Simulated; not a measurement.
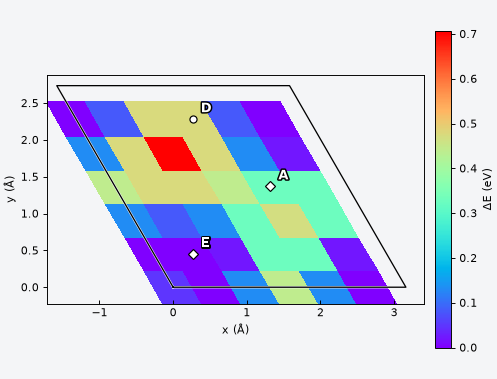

F on a two-dimensional sheet of WS₂ (1H type) (3 atoms of substrate and one adsorbate in a 1 × 1 cell). F is moved over the surface cell; relaxed at each place: the height of the adsorbate's atoms; substrate rigid; the origin of the map has the adsorbate above S3. Places are given modulo a cell vector. The map is drawn in real space over the plane of the surface. Grid: 6 × 6 points; 10 points were computed and 26 follow by symmetry. Energies are in eV, from the lowest grid point. The magnetic moment jumps between some neighbouring points. With one adsorbate in each 1 × 1 cell, its nearest image is 3.2 Å away, so neighbouring adsorbates interact. Method: DFT PBE+D3(BJ), scalar-relativistic, plane waves, PAW. Settings: cutoff 420 eV, k-mesh 9×9×1, gaussian smearing 0.05 eV, spin-polarised.

The picture shows one coloured cell a grid point, the outline of one cell of the plane, lettered points.

> Rank the lettered points by energy, lowest first.

E (0.000 eV), A (0.327 eV), D (0.477 eV).

PAW datasets: the set soft_1.

A run of the calculation behind this (4 atoms in its input) needed 55 min of wall time on one thread of Arm Neoverse N1. Launch command: `dft run input.yaml --threads 1 --pin off --max-ram 3072MiB --backend cpu --events-out ev --progress --plain --runs-dir out`. The host was shared with other jobs. The program was a development build.
